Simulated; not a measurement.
## SiO2 (Stishovite, P4_2/mnm): heat capacity C_V against temperature, fitted and tested on a withheld row

System: SiO2 (Stishovite, P4_2/mnm), 2 Si and 4 O in the cell. Cell as run: a = 4.155, b = 4.155, c = 2.661 Å, angles 90.0, 90.0, 90.0°, 6 atoms. From the study “SiO2 (Stishovite, P4_2/mnm): from the cell to its phonons”.

Method: DFT LDA, scalar-relativistic, plane waves, PAW; PAW set soft_1. Settings shared by all rows: cutoff 420 eV, 6×6×8 k-mesh, 2×2×4 q-mesh, fixed occupations, PAW set soft 1. The program's warnings: phonon interpolation lacks quadrupole term. Without the field, the optical modes at Γ span 218 to 947 cm⁻¹. The q mesh stands for a supercell only 8.3 Å across, so branches between the solved wavevectors are rough. These are harmonic frequencies at zero temperature: anharmonic shifts, linewidths and thermal expansion are left out.

Harmonic thermodynamic functions per atom, from the density of states. Interpolated from a 2×2×4 q mesh, rough between the solved points.

The table, with one value held back:

| temperature (K) | heat capacity C_V (J/mol-atom/K) |
| --- | --- |
| 0 | 0.00 |
| 50 | 0.18 |
| 100 | 1.84 |
| 200 | 8.28 |
| 300 | 13.80 |
| 400 | 17.36 |
| 500 | 19.58 |
| 600 | 20.99 |
| 700 | 21.93 |
| 800 | 22.58 |
| 900 | ? |
| 1000 | 23.38 |

**Question.** What heat capacity C_V should the row at temperature = 900 K hold? Fit a suitable law to the other rows.

**Law.** At high temperature the harmonic heat capacity approaches 3R as C_V = 3R (1 − Θ²/20T²), a straight line in 1/T², with Θ the second-moment Debye temperature. Only rows above 0.85 × 3R are used. In symbols, C_V = c0 + c1 (10⁴/T²), with heat capacity C_V in J/mol-atom/K.

**Fit.** Least squares on 3 rows: the means are 0.0153443 for 10⁴/T² and 22.63 for the value; the sums about the means are Sxx = 5.4281e-5 and Sxy = -0.00756685. So c1 = Sxy/Sxx = -139.4 and c0 = 22.63 − c1 × 0.0153443 = 24.769.

| temperature (K) | 10⁴/T² | computed | fit | computed − fit |
| --- | --- | --- | --- | --- |
| 700 | 0.020408 | 21.93 | 21.924 | 0.006 |
| 800 | 0.015625 | 22.58 | 22.591 | -0.011 |
| 1000 | 0.01 | 23.38 | 23.375 | 0.005 |

The intercept, 24.77, stands against 3R = 24.94 J/(mol K). From the slope, Θ = √(−20 × 10⁴ c1 / c0) = 1060 K. The 1/T⁴ term that the line leaves out flattens the slope, so this Θ is somewhat low.

**Prediction.** At temperature = 900 K, 10⁴/T² = 0.012346, so the law predicts 23.048 J/mol-atom/K. The computed value is 23.04 J/mol-atom/K, 0.008 below the prediction (under 0.1 % of it). The row lies between fitted rows, so this is an interpolation.

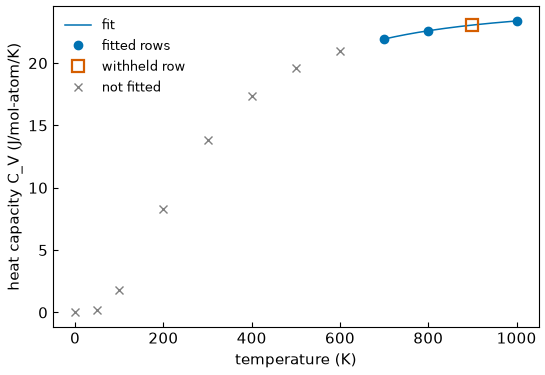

The rows, the fitted law and the withheld row.

The run (DFPT phonons, LDA, SiO2, 6 atoms, k-mesh 6×6×8, cutoff 420 eV, q-mesh 2×2×4) took 1.7 min on 4 threads of Arm Neoverse V2, shared host.

[Hosts, paths, dates, database ids (printed as entryN), source tags and the programs' standing remarks are cut or masked in the printed files.]
